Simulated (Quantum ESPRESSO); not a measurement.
# XANES of InCl at the Cl K edge

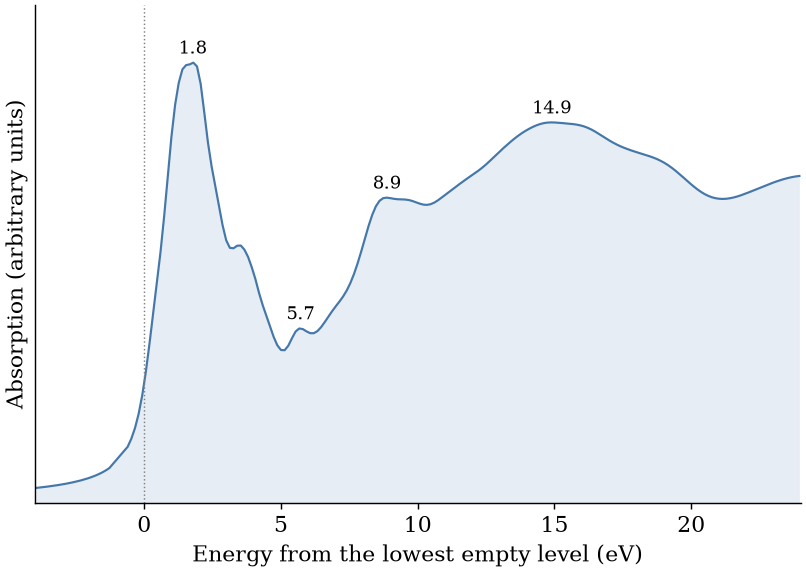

InCl, orthorhombic, space group Cmc2₁ (No. 36), with a = 4.411 Å, b = 12.440 Å and c = 4.544 Å. Nearest to the absorbing atom are five In at 2.87 to 3.26 Å. The Cl K edge was computed with LDA in Quantum ESPRESSO's XSpectra, from dipole transitions into the empty bands. One of the 8 atoms of the repeated cell carries a full core hole. The lines are broadened by a Lorentzian of 0.4 eV half width that widens to 1.75 eV at 25 eV.

The curve maps the empty p states around the Cl atom, as the electron comes from a 1s level. The strongest maximum lies 1.8 eV above the lowest empty level, with others at 5.7 eV, 8.9 eV and 14.9 eV (40 %, 69 % and 86 % of its height). Half of the greatest height is reached at 0.5 eV. Only 6.3 Å part a hole from its images, so a larger cell could change the shape somewhat. The structure is taken as given: this run doesn't tell whether it is the form that the compound takes at room conditions.

Measured cost of the runs behind these results (LDA, InCl, cutoff 51 Ry), all on 4 MPI ranks of Intel Xeon 6975P-C (Granite Rapids), shared host:

| program | run | atoms | k-mesh | core hole | wall time |
| --- | --- | --- | --- | --- | --- |
| Quantum ESPRESSO's pw.x | SCF | 4 | 7×7×6 | – | 30 s |
| Quantum ESPRESSO's pw.x | SCF | 8 | 3×3×3 | FCH | 22 s |
| Quantum ESPRESSO's xspectra.x | absorption spectrum | 8 | 4×4×4 | FCH | 1.9 min |

Each time is that of one step. Some steps read the files of earlier runs, which need not all be listed here.

[This study's Quantum ESPRESSO runs used version 7.5.]
